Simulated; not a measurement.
# WS₂: zone-centre modes as displacements

Tungstenite (WS₂), trigonal, space group R3m (No. 160), with a = 3.128 Å and c = 18.161 Å. The arrows show how the atoms move in one of the vibrations at the zone centre; half a period later all arrows turn round. Modes computed with LDA by linear response (a plane-wave cutoff of 952 eV and 9 × 9 × 9 k-points).

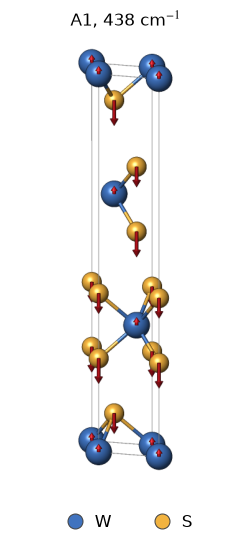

The A1 mode at 438 cm⁻¹: S has 74 % of the kinetic energy. It is active in infrared absorption and Raman scattering. The electric field that a polar vibration sets up near the zone centre splits off a longitudinal mode at a higher frequency, which isn't drawn here.

Cost of the run (DFPT phonons and Raman tensors, LDA, WS2, 3 atoms, k-mesh 9×9×9, cutoff 952.4 eV): 18 min of wall time on 4 threads of Arm Neoverse V1, shared host.
